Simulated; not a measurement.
# Which axis? Three views of HfO₂

HfO₂ (space group P4₂/nmc, No. 137), a = 3.587 Å and c = 5.212 Å. This is the relaxed structure, by PBE with D3(BJ) dispersion.

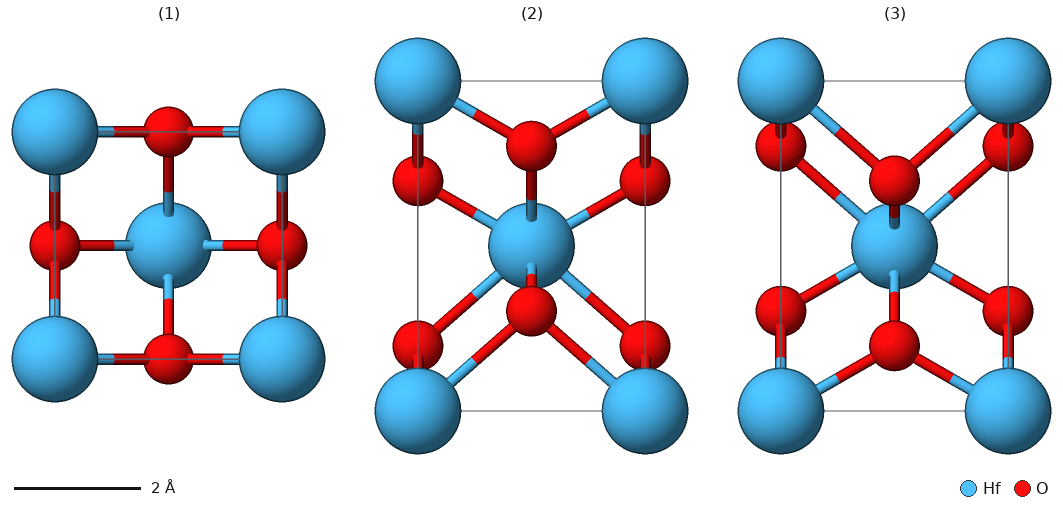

**Which panel looks down c?** Panel (1). Down c the outline of a tetragonal cell is a square, 3.59 Å on a side. The other two show rectangles of 3.59 by 5.21 Å.

Atoms that lie behind one another merge in such a view: the 17 balls drawn show at 11 places down a, 11 places down b and 9 places down c.

Pure HfO₂ takes this form only at high temperature.

Cost of the run (cell relaxation, PBE+D3(BJ), HfO2, 6 atoms, k-mesh 6×6×4, cutoff 420 eV): 6.2 s of wall time on 8 threads of Arm Neoverse V2, shared host.
